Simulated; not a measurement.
**The PbSe/KCl superlattice along [001]: levels across the interface**

Aim: core levels and layer-resolved states across the PbSe/KCl superlattice along [001]. Spin–orbit coupling is left out of the bands throughout.

Main program and level: unnamed code; DFT, LDA, plane-wave PAW, default files, scalar-relativistic.

### 1. Starting point

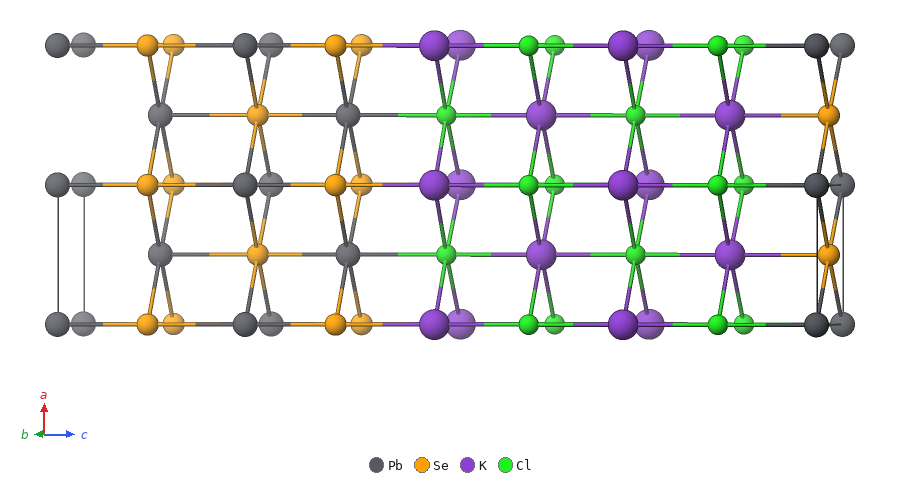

The starting structure, seen from the side, with the c axis across the page (lead dark grey, selenium orange, potassium purple, chlorine green). 2×1×1 cells are drawn. Some periodic images of atoms are drawn too.

The cell holds 16 atoms: 4 Pb, 4 Se, 4 K and 4 Cl. Its edges and angles: a = 4.389 Å, b = 4.389 Å, c = 24.313 Å, α = 90.0°, β = 90.0°, γ = 90.0°. It derives from PbSe and KCl. How the cell was made: superlattice; lower half PbSe; upper half KCl; 4 atomic planes a side; in-plane lattice 6.2071 Å as the cubic edge. The structure's axis is c.

### 2. Bands by layer

The main run: states along the in-plane path, weighed by the side they lie on, with the projected DOS and the planar potential.

input.yaml reads:

```yaml
crystal:
  lattice:
    - [4.3890966436, 0.0, 0.0]
    - [0.0, 4.3890966436, 0.0]
    - [0.0, 0.0, 24.3131992359]
  atoms:
    - { symbol: Pb, position: [0.0, 0.0, -0.0008192189] }
    - { symbol: Se, position: [0.5, 0.5, -0.0016728399] }
    - { symbol: Pb, position: [0.5, 0.5, 0.1175573934] }
    - { symbol: Se, position: [0.0, 0.0, 0.1179315893] }
    - { symbol: Pb, position: [0.0, 0.0, 0.2464528822] }
    - { symbol: Se, position: [0.5, 0.5, 0.2459878331] }
    - { symbol: Pb, position: [0.5, 0.5, 0.364823207] }
    - { symbol: Se, position: [0.0, 0.0, 0.3656057852] }
    - { symbol: K, position: [0.0, 0.0, 0.4958546272] }
    - { symbol: Cl, position: [0.5, 0.5, 0.4944742956] }
    - { symbol: K, position: [0.5, 0.5, 0.6195357122] }
    - { symbol: Cl, position: [0.0, 0.0, 0.6200533215] }
    - { symbol: K, position: [0.0, 0.0, 0.744461363] }
    - { symbol: Cl, position: [0.5, 0.5, 0.743805381] }
    - { symbol: K, position: [0.5, 0.5, 0.8681846094] }
    - { symbol: Cl, position: [0.0, 0.0, 0.8692772888] }
kpoints:
  mp_grid: { grid: [6, 6, 1] }
scf:
  occupations: { method: fermi_dirac, width: 0.02 }
  n_extra_bands: 24
hamiltonian:
  xc: lda
  pseudopotentials: { kind: paw }
output:
  forces: true
  stress: true
  write_potential: true
  volumetric_format: []
  dos:
    projected: true
    de: 0.05
    e_range: [-30, 12]
    nscf_kmesh: { grid: [8, 8, 2] }
    method: { smearing: { sigma: 0.1, scheme: gaussian } }
  eigenstates:
    kpoints:
      - [0.5, 0.5, 0.0]
      - [0.46428571, 0.46428571, 0.0]
      - [0.42857143, 0.42857143, 0.0]
      - [0.39285714, 0.39285714, 0.0]
      - [0.35714286, 0.35714286, 0.0]
      - [0.32142857, 0.32142857, 0.0]
      # [... 26 more points ...]
      - [0.5, 0.4, 0.0]
      - [0.5, 0.45, 0.0]
    e_range: [-8.0, 6.0]
    unfold:
      supercell_matrix: [[1, 0, 0], [0, 1, 0], [0, 0, 1]]
      layers: { axis: 3, edges: [0.06223, 0.18223, 0.5567, 0.6767] }
```

On the command line:

```console
$ dft run input.yaml --threads 3 --pin off --max-ram 8192MiB --backend cpu --events-out ev --progress --plain --runs-dir out
```

Numbers of over 12 decimals in the logs are rounded to 6 here.

What it wrote:

```text
scf.n_extra_bands = 24 over 92 filled bands (N_el = 184.0): the run solves 116 bands
Engine: dft, x86_64-unknown-linux-gnu
Pseudopotentials: kind: paw
Pseudopotential: Pb, paw, valence charge 14, recommended cutoff 420 eV (normal), Pb.paw
Pseudopotential: Se, paw, valence charge 16, recommended cutoff 420 eV (normal), Se.paw
Pseudopotential: K, paw, valence charge 9, recommended cutoff 420 eV (normal), K.paw
Pseudopotential: Cl, paw, valence charge 7, recommended cutoff 420 eV (normal), Cl.paw
Functional definition: SPW92
  exchange = slater_x
  correlation = pw_c
Crystal: 16 atoms, lattice volume = 468.374 Å³
Basis set: ecut = 420 eV, 9217 PW (Γ)
Bands: 116, of which v1, the nominal top of the filled ones, is band 92 counted from 1 (91 counted from 0)
Symmetry: 8 space group operations
Space group: P4mm (ITA 99), of the structure as read, at distance tolerance 7.8e-5 Å
k-points: 10 of 36
Non-local potential: Pb, projectors of the file, l = 0: 2, l = 1: 2, l = 2: 2, l = 3: 2
Non-local potential: Se, projectors of the file, l = 0: 2, l = 1: 2, l = 2: 3, l = 3: 1
Non-local potential: K, projectors of the file, l = 0: 3, l = 1: 2, l = 2: 2
Non-local potential: Cl, projectors of the file, l = 0: 2, l = 1: 2, l = 2: 2
PAW form: soft (Blöchl's): semilocal exchange-correlation on the pseudo side does not see the compensation charge
PAW frozen core: Pb, regenerated for the run's functional, and the local potential with it (the file was generated under x = pbe(κ = 0.804, μ = 0.219515), c = pbe(β = 0.066725))
PAW frozen core: Se, regenerated for the run's functional, and the local potential with it (the file was generated under x = pbe(κ = 0.804, μ = 0.219515), c = pbe(β = 0.066725))
PAW frozen core: K, regenerated for the run's functional, and the local potential with it (the file was generated under x = pbe(κ = 0.804, μ = 0.219515), c = pbe(β = 0.066725))
PAW frozen core: Cl, regenerated for the run's functional, and the local potential with it (the file was generated under x = pbe(κ = 0.804, μ = 0.219515), c = pbe(β = 0.066725))
PAW one-centre angular grid: Pb, 590 points (default); XC on 64 Gauss nodes
PAW one-centre angular grid: Se, 590 points (default); XC on 64 Gauss nodes
PAW one-centre angular grid: K, 110 points (default); XC on 64 Gauss nodes
PAW one-centre angular grid: Cl, 110 points (default); XC on 64 Gauss nodes
Initial density: superposition of atomic densities (neutral atoms: chi_scale 0, normalization atom), corrected by the library's trained network
Initial wavefunctions: pseudopotential atomic-orbital guess
Functional: x = slater, c = lda
SCF iter   1: F=—  HF=-78123.364075 eV  |F-HF|=—  |Δ(HF+E_count)|=         —  Δρ=5.79e-3  dr2=2.26e-1  ethr=1.77e-3  ⟨swp⟩=6.8  Hψ=5130  notcnv=0  defer=70
preconditioner: auto → Resta (q_TF=auto, 2.335 Å⁻¹)  ε∞=2.9  [insulator: Δε(μ)=1.007 eV  Ē_g=14.470 eV  σ=0.020 eV  W_gap=1.00  n_scr=114 (ndim 8)  ℏωp=20.0 eV  f_vac=0.081  D(μ)=0.00/eV (n_scr^D=0)  ε∞_Penn≈2.9]
SCF iter   2: F=—  HF=-78123.305460 eV  |F-HF|=—  |Δ(HF+E_count)|=   5.86e-2  Δρ=2.84e-3  dr2=3.86e-2  ethr=1.23e-4  ⟨swp⟩=2.1  Hψ=1619  notcnv=0  defer=171
SCF iter   3: F=—  HF=-78123.295783 eV  |F-HF|=—  |Δ(HF+E_count)|=   9.68e-3  Δρ=9.65e-4  dr2=1.91e-2  ethr=2.10e-5  ⟨swp⟩=2.8  Hψ=1307  notcnv=0  defer=171
SCF iter   4: F=—  HF=-78123.293207 eV  |F-HF|=—  |Δ(HF+E_count)|=   2.58e-3  Δρ=4.14e-4  dr2=2.11e-3  ethr=1.04e-5  ⟨swp⟩=2.2  Hψ=1161  notcnv=0  defer=171
SCF iter   5: F=—  HF=-78123.292851 eV  |F-HF|=—  |Δ(HF+E_count)|=   3.55e-4  Δρ=1.23e-4  dr2=1.12e-4  ethr=1.15e-6  ⟨swp⟩=1.5  Hψ=1337  notcnv=0  defer=171
SCF iter   6: F=—  HF=-78123.292844 eV  |F-HF|=—  |Δ(HF+E_count)|=   7.64e-6  Δρ=4.90e-5  dr2=1.69e-5  ethr=6.07e-8  ⟨swp⟩=2.0  Hψ=1901  notcnv=0  defer=171
SCF iter   7: F=—  HF=-78123.292972 eV  |F-HF|=—  |Δ(HF+E_count)|=   1.28e-4  Δρ=1.24e-5  dr2=1.31e-6  ethr=9.20e-9  ⟨swp⟩=2.0  Hψ=1921  notcnv=0  defer=171
SCF iter   8: F=—  HF=-78123.292972 eV  |F-HF|=—  |Δ(HF+E_count)|=   2.26e-7  Δρ=4.61e-6  dr2=4.82e-7  ethr=7.10e-10  ⟨swp⟩=2.0  Hψ=1801  notcnv=0  defer=171
SCF iter   9: F=—  HF=-78123.292972 eV  |F-HF|=—  |Δ(HF+E_count)|=   1.87e-8  Δρ=2.35e-6  dr2=1.56e-7  ethr=2.62e-10  ⟨swp⟩=2.0  Hψ=1208  notcnv=0  defer=171
SCF iter  10: F=-78123.292972 eV  HF=-78123.292972 eV  |F-HF|=2.37e-9  |Δ(HF+E_count)|=   1.19e-8  Δρ=8.99e-7  dr2=7.51e-9  ethr=5.43e-11  ⟨swp⟩=18.1  Hψ=9135  notcnv=0
SCF 1 converged in 10 iterations: F = -78123.292972 eV  dr2 = 7.51e-9
  greatest PAW one-centre occupation: 1.000 electrons in one spin orbital (limit 2), on the Se atom at site 3 (counted from 0), in its partial waves of l = 2
NSCF: frozen V_eff on 30 k-points
NSCF: frozen V_eff on 34 k-points
SCF converged after 10 iterations
Free energy (F): -78123.292972 eV
Harris-Foulkes:  -78123.292972 eV  (|F-HF|=2.37e-9)
Internal energy: -78123.292972 eV  (E = F + TS)
E sigma→0 (E₀):  -78123.292972 eV
Fermi energy:    6.206155 eV
--- Per-component energies (eV) ---
  E_band       = -2410.542882
  E_kinetic    = 3288.892597
  E_local      = -34247.987057  (includes V_loc(G=0)·N_el)
  E_nonlocal   = -758.711689
  E_hartree    = 15986.017370
  E_xc         = -2249.999664
  E_vxc        = -2072.010942  (∫ρ·V_xc dr)
  E_paw        = -53181.363960  (= ΣΔE_a)
  E_vpaw       = -592.756216  (= ΣTr[D̂ρ^β])
  E_aug_tail   = -0.001748  (compensation charges beyond the density's cutoff)
  E_ewald      = -6970.489383
  E_core_change = 10.350561  (= ΣΔE_core)
  E_smearing   = -0.000000  (= −TS)
  E_closure    = 0.000000  (closes the sum)
  Σ components = -78123.292972   (vs F -78123.292972, Δ=0.00e0)
--- Forces (eV/Å), atoms counted from 1 ---
  atom   1  Pb     0.00000000     0.00000000     0.00255559
  atom   2  Se    -0.00000000     0.00000000     0.00806349
  atom   3  Pb     0.00000000     0.00000000    -0.00970063
  atom   4  Se     0.00000000     0.00000000     0.00082031
  atom   5  Pb     0.00000000     0.00000000     0.00239018
  atom   6  Se     0.00000000     0.00000000     0.00484259
  atom   7  Pb     0.00000000     0.00000000    -0.00947178
  atom   8  Se     0.00000000     0.00000000     0.00023759
  atom   9  K     -0.00000000     0.00000000    -0.00122864
  atom  10  Cl     0.00000000     0.00000000     0.00705962
  atom  11  K      0.00000000     0.00000000    -0.00180312
  atom  12  Cl    -0.00000000     0.00000000     0.00100890
  atom  13  K      0.00000000     0.00000000    -0.00386674
  atom  14  Cl     0.00000000     0.00000000     0.00380899
  atom  15  K     -0.00000000     0.00000000    -0.00761395
  atom  16  Cl     0.00000000     0.00000000     0.00283794
  max |Σ_I F_I| component: 5.97e-5 eV/Å
--- Stress (GPa, compression-positive) ---
       -2.416151       0.000000      -0.000000
        0.000000      -2.416151       0.000000
       -0.000000       0.000000       0.002961
  P = ⅓ Tr σ = -1.6098 GPa (-16.098 kbar)
--- Band table (eV; the first three rows and the last of 10) ---
  k-point 0: bands = [... 88 lower, 4.2916, 4.2916, 4.7044, 5.1447, 7.9041, 8.8066, 8.8768, 9.4223, ... 20 higher]
  k-point 1: bands = [... 88 lower, 4.4513, 4.6363, 4.7042, 5.2136, 7.8124, 8.7627, 9.1002, 9.1364, ... 20 higher]
  k-point 2: bands = [... 88 lower, 4.7571, 5.1499, 5.3483, 5.5102, 7.3112, 7.3427, 7.6437, 8.2593, ... 20 higher]
  k-point 9: bands = [... 88 lower, 3.5794, 3.5808, 4.8446, 4.8482, 8.7851, 8.7860, 9.5162, 9.5162, ... 20 higher]
```

Elapsed: 2.6 min, on 3 threads of Intel Xeon at 2.80GHz (Skylake/Cascade Lake), shared host; peak memory 1.9 GiB.

In the SCF lines HF is the Harris–Foulkes energy and dr2 the Hartree energy of the density residual, in eV; the loop may stop once dr2 is under the threshold and the program's other checks hold. Hψ counts applications of the Hamiltonian.

Numbers from this step:

- free energy: -78123.2930 eV
- Fermi energy: 6.206 eV
- symmetry operations: 8
- pressure: -1.610 GPa
- gap on the k-mesh: 1.021 eV
- zero of energy: valence-band maximum
- share of occupied states in no projected shell: 0.0032 of the occupied states in the window

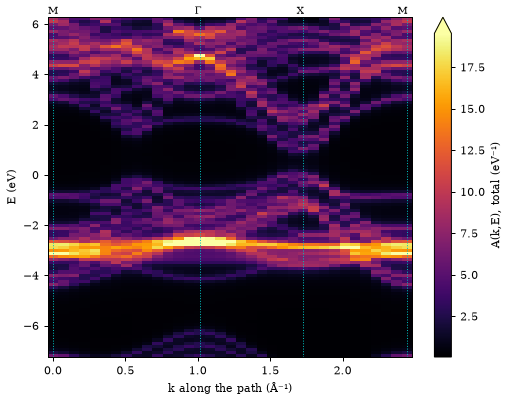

A(k,E), total over k along the path and E. Zero: valence-band maximum.

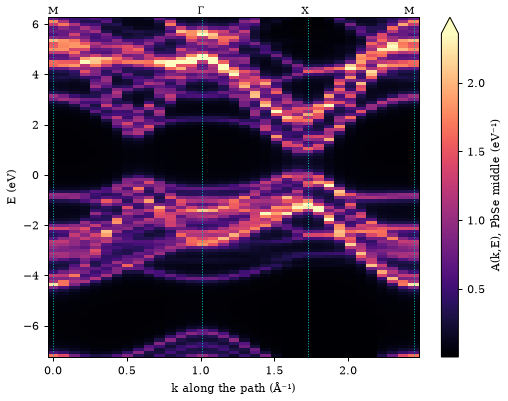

A(k,E), PbSe middle over k along the path and E. Zero: valence-band maximum.

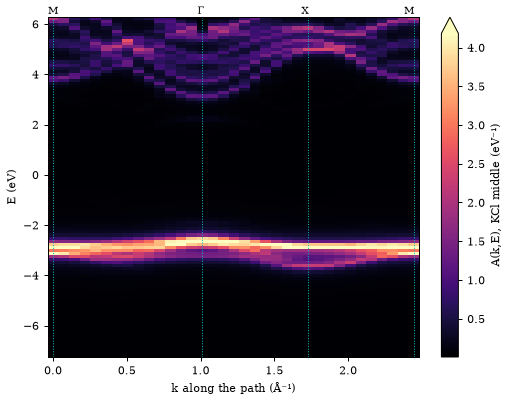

A(k,E), KCl middle over k along the path and E. Zero: valence-band maximum.

Peaks of A(k,E) at the labelled points: for each region the eleven nearest the zero at most, each over 6 % of that point's highest, less those above the energy where the solved bands run out; weight and spread sum the levels within three half widths or 0.3 eV, so near peaks share levels. Peaks of the spectral function, the first 40 of 87 rows:

```
point    weight on  E (eV)  A (1/eV)  weight near the peak  rms spread of levels (eV)
    M        total   -4.35     7.157                     2                          0
    M        total   -4.01     7.415                     2                          0
    M        total   -3.13     20.67                    10                      0.151
    M        total   -2.83     21.85                    10                      0.143
    M        total   -2.11     7.265                     2                      0.001
    M        total   -0.85     6.556                     2                      0.002
    M        total    3.09     6.657                     2                          0
    M        total    3.83     7.017                     2                          0
    M        total    4.39     10.48                     4                      0.055
    M        total    4.95     8.707                     4                      0.103
    M        total    5.15     9.468                     6                      0.166
    M  PbSe middle   -4.35     2.223                 0.667                          0
    M  PbSe middle   -4.01     1.301                 0.344                          0
    M  PbSe middle   -3.31     1.091                 0.537                      0.108
    M  PbSe middle   -3.11     1.119                 0.783                      0.198
    M  PbSe middle   -2.81     1.229                 0.703                      0.167
    M  PbSe middle   -2.63      1.22                  0.56                        0.1
    M  PbSe middle   -2.11     1.469                 0.437                      0.001
    M  PbSe middle   -0.85     1.285                 0.396                      0.001
    M  PbSe middle    3.09     1.274                  0.39                          0
    M  PbSe middle    3.83     0.304                 0.059                          0
    M  PbSe middle    4.43     2.013                 0.663                      0.043
    M   KCl middle   -3.13     4.188                 2.086                      0.143
    M   KCl middle   -2.83     5.302                  1.91                      0.097
    M   KCl middle    3.83     1.519                 0.468                          0
    M   KCl middle    4.37     0.756                 0.279                      0.055
    M   KCl middle    5.15     0.696                 0.345                       0.12
    M   KCl middle    5.33      0.68                 0.327                      0.101
    M   KCl middle    6.17     2.248                   0.9                      0.124
    Γ        total   -4.13     3.537                     1                          0
    Γ        total   -3.43     4.565                     2                      0.114
    Γ        total   -3.21     5.268                     2                      0.114
    Γ        total   -2.69     25.12                    12                      0.103
    Γ        total   -1.69     8.389                     5                      0.189
    Γ        total   -1.41     7.762                     4                      0.146
    Γ        total   -0.99     4.073                     1                          0
    Γ        total   -0.55     3.642                     1                          0
    Γ        total    2.21     3.405                     1                          0
    Γ        total    3.15     6.105                     2                      0.035
    Γ        total    4.05     7.004                     3                      0.101
```

The DOS has structure finer than the step of the table below, so its rows give means over 2.5 eV, whole bins alone (the curve runs from -29.5 to 5.44 eV). Peaks (eV: height): total -29.16: 34.2, -16.26: 161, -12.86: 75.8, -2.86: 42.8; Cl 3p -2.86: 37.8; K 3p -12.86: 72.4; Se 4p -2.06: 7.57, -1.46: 6.78, -0.96: 6.52, -0.46: 6.04; Pb 6s -7.86: 7.88, -0.46: 1.15.

* holds the states left over by the projection beside any projected weight of its own. The DOS by E, zero at the valence-band maximum; means over each step; 7 of 12 lines; values in states/eV/cell:

| E (eV) | total | Cl 3p | K 3p | Se 4p | Pb 6s | Se 4s | Pb 6p |
| --- | --- | --- | --- | --- | --- | --- | --- |
| -20.0 | 0 | 0 | 0 | 0 | 0 | 0 | 0 |
| -17.5 | 11.5 | 0.00104 | 2.3e-4 | 0.0234 | 6.6e-4 | 0.0371 | 0.00546 |
| -15.0 | 7.72 | 0.00164 | 0.272 | 0.00716 | 0.00344 | 0.00398 | 0.0200 |
| -12.5 | 12.8 | 0.0715 | 9.22 | 0.0247 | 0.176 | 2.57 | 0.364 |
| -10.0 | 0 | 0 | 0 | 0 | 0 | 0 | 0 |
| -7.5 | 3.19 | 0.0289 | 0 | 0.473 | 2.43 | 0.221 | 0.0246 |
| -5.0 | 0.552 | 0.0712 | 0 | 0.249 | 0.00967 | 0.00295 | 0.207 |
| -2.5 | 15.5 | 8.95 | 0 | 4.20 | 0.151 | 0.0575 | 1.69 |
| 0.0 | 3.20 | 0.0624 | 0 | 2.36 | 0.337 | 0.0290 | 0.353 |
| 2.5 | 5.14 | 0.0676 | 0 | 0.711 | 0.0538 | 0.227 | 3.62 |

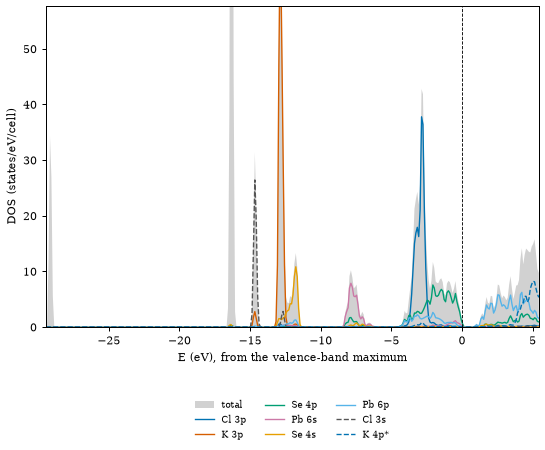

DOS, plotted against E. The peaks of deep states run off the scale.

Simulated valence spectra by photon energy, shown to 13 eV, since a deeper line would dwarf them at some energies; the 100 % can be that line's tail at the edge; this run's widths, added to any smearing of the DOS itself: Gaussian 0.6 eV, Lorentzian 0.2 eV plus 0.08 an eV of depth. Intensity against binding energy, zero at the valence-band maximum; values in % of the maximum within 13 eV:

```
binding energy (eV)  21.2 eV  40.8 eV  150 eV  1486.7 eV  5414.7 eV
                  0     9.77     9.32    4.61       13.3       18.0
                  2     42.3     29.0    26.1       41.0       47.4
                  4     21.4     15.7    18.3       17.6       19.2
                  6     1.94     8.22    3.10       6.65       11.9
                  8     4.65     14.6    6.17       20.1       46.3
                 10    0.502     20.9    7.50       14.1       21.2
                 12        -     62.3    53.1       68.5       91.5
```

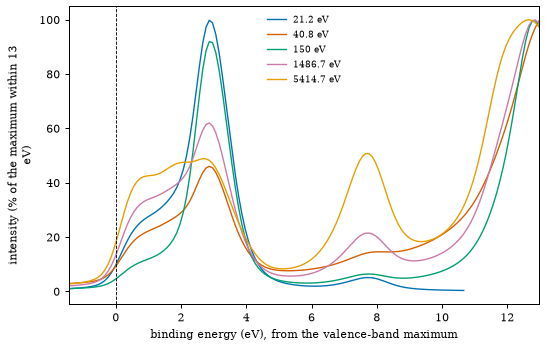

Intensity against binding energy.

Maxima picked by a test of local sharpness, so broad peaks and shoulders can be missing; peaks within 0.45 eV of a curve's cut are left out. Valence peaks, by row:

```csv
photon energy (eV),binding energy (eV),height (% of the maximum within 13 eV),main shell,its share (%)
21.2,7.739,5.108,Se 4p,50.88
21.2,2.889,100,Cl 3p,84.51
40.8,16.29,1124,Pb 5d,99.69
40.8,2.889,46.05,Cl 3p,62.72
150,28.99,13.64,K 3s,96.75
150,16.29,58.24,Pb 5d,88.14
150,12.84,100,K 3p,88.89
150,7.739,6.418,Pb 6s,30.1
150,2.889,92.3,Cl 3p,93.87
1487,28.99,28.64,K 3s,93.81
1487,16.29,405.1,Pb 5d,97.86
1487,12.84,100,K 3p,59.67
1487,7.739,21.52,Pb 6s,49.63
1487,2.839,62.05,Cl 3p,64.97
5415,28.99,42.5,K 3s,93.57
5415,16.29,649.3,Pb 5d,98.39
5415,12.64,100,Se 4s,30.23
5415,7.689,50.89,Pb 6s,69.54
5415,2.689,48.89,Se 4p,34.93
```

The planar mean, electrostatic potential oscillates, so the rows of the table below give means over windows of 2.97 Å about each position, cut where the curve ends. Its maxima inside the range that stand out by 2 % of the span (Å: eV): 1.4: 3.01, 4.5: 3.56, 7.4: 3.04, 10.5: 3.81, 13.5: 3.52, 16.6: 3.59, 19.6: 3.53, 22.6: 3.80. Its minima: 2.8: -8.15, 5.9: -8.14, 8.9: -8.09, 12.0: -7.82, 15.1: -7.82, 18.1: -7.88, 21.1: -7.77.

From the valence-band maximum. The planar mean, electrostatic potential by z; means over each step:

| z (Å) | planar mean, electrostatic potential (eV) |
| --- | --- |
| 1.49 | -2.94 |
| 4.46 | -1.89 |
| 7.42 | -2.94 |
| 10.39 | -0.947 |
| 13.36 | -0.861 |
| 16.33 | -0.879 |
| 19.30 | -0.887 |
| 22.27 | -0.916 |

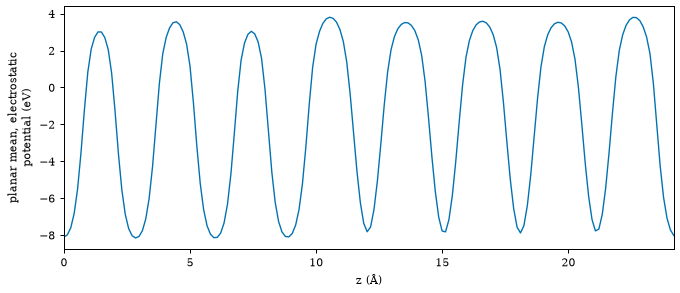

Planar mean, electrostatic potential against z.

The intensity has structure finer than the step of the table below, so its rows give means over 2.5 eV, whole bins alone (the curve runs from -29.5 to 1.44 eV). Peaks (eV: height): Se K-beta valence -1.56: 100.0; Se K-beta valence, E along x -1.56: 98.7; Se K-beta valence, E along y -1.56: 98.7; Se K-beta valence, E along z -1.46: 103; Se L3-N1 -11.96: 100.0.

Shapes are the site's partial DOS without matrix elements, which overweights lines from ligand s bands. Intensity against emission energy less the core level's binding energy, zero at the valence-band maximum; means over each step; 7 of 10 lines; values in % of the unpolarised maximum:

| emission energy less the core level's binding energy (eV) | Se K-beta valence | Se K-beta valence, E along x | Se K-beta valence, E along y | Se K-beta valence, E along z | Se L3-N1 | Cl K-beta | Cl K-beta, E along x |
| --- | --- | --- | --- | --- | --- | --- | --- |
| -27.5 | 0.397 | 0.384 | 0.384 | 0.422 | 0.503 | 0.0616 | 0.0617 |
| -25.0 | 0.490 | 0.480 | 0.480 | 0.508 | 0.718 | 0.0639 | 0.0638 |
| -22.5 | 0.634 | 0.624 | 0.624 | 0.656 | 1.11 | 0.0796 | 0.0794 |
| -20.0 | 0.883 | 0.866 | 0.866 | 0.918 | 1.99 | 0.107 | 0.106 |
| -17.5 | 1.41 | 1.37 | 1.37 | 1.49 | 4.80 | 0.160 | 0.156 |
| -15.0 | 2.01 | 1.94 | 1.94 | 2.16 | 15.0 | 0.315 | 0.310 |
| -12.5 | 3.11 | 2.97 | 2.97 | 3.38 | 74.3 | 0.692 | 0.689 |
| -10.0 | 6.38 | 6.26 | 6.26 | 6.63 | 30.9 | 0.668 | 0.640 |
| -7.5 | 13.9 | 13.7 | 13.7 | 14.3 | 13.1 | 1.66 | 1.49 |
| -5.0 | 28.1 | 28.2 | 28.2 | 27.9 | 4.61 | 11.8 | 11.4 |
| -2.5 | 82.3 | 82.3 | 82.3 | 82.3 | 3.85 | 57.2 | 58.6 |
| 0.0 | 62.2 | 61.1 | 61.1 | 64.5 | 2.08 | 4.47 | 4.16 |

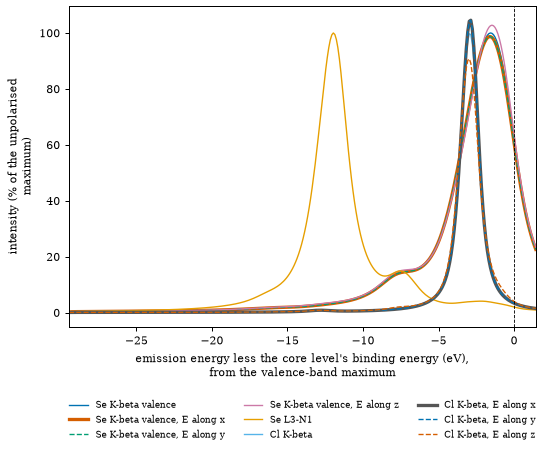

Intensity against emission energy less the core level's binding energy.

(Continued in part 2 of 2.)

[Logs are printed without paths, hosts, clocks, repeated set-up lines and the standing remarks that a program may print on its own settings, such as how far it seeks lower states.]

[Hosts, paths, dates, database ids (printed as entryN), source tags and the programs' standing remarks are cut or masked in the printed files.]

[Maps of the electrostatic potential energy from the program leave out the sawtooth potential of an applied field or a dipole correction, so their vacuum need not be flat; work functions include it.]
